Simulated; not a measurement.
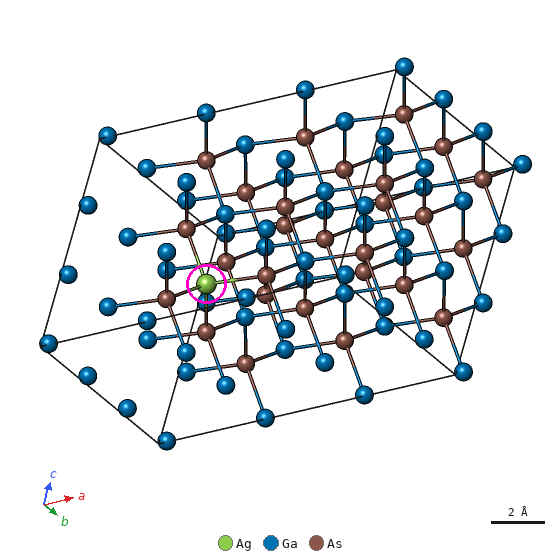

This ball-and-stick model is shown from a general direction. Atoms at the boundary of the supercell (the box) are drawn once for each face, edge or corner they touch. The host is GaAs, in a cell of 54 sites, and the cell carries a charge of -1. A ring marks the defect's site.

Question: Describe the defect.

Answer: Silver on a gallium site (a substitutional impurity). It is bonded to four As in a tetrahedral arrangement at about 2.5 Å.

The calculation used an electronic-structure code, DFT LDA, scalar-relativistic, plane waves, PAW, with a cutoff energy of 420 eV, 2×2×2 k-mesh, Gaussian smearing of 0.02 eV, collinear spins.

Question: Is there a net spin in the supercell?

Answer: No net moment in this solution; with an odd number of electrons that comes from partly filled bands.

The atoms were relaxed in the host's cell with the program, DFT LDA, scalar-relativistic, plane waves, PAW.

Cost: the LDA relaxation behind this (54 atoms in its input) took 7 min of wall time on 8 threads of AMD EPYC 9R45 (Zen 5), with a peak memory of 15 GiB. The machine was shared with other jobs. The program was a development build.
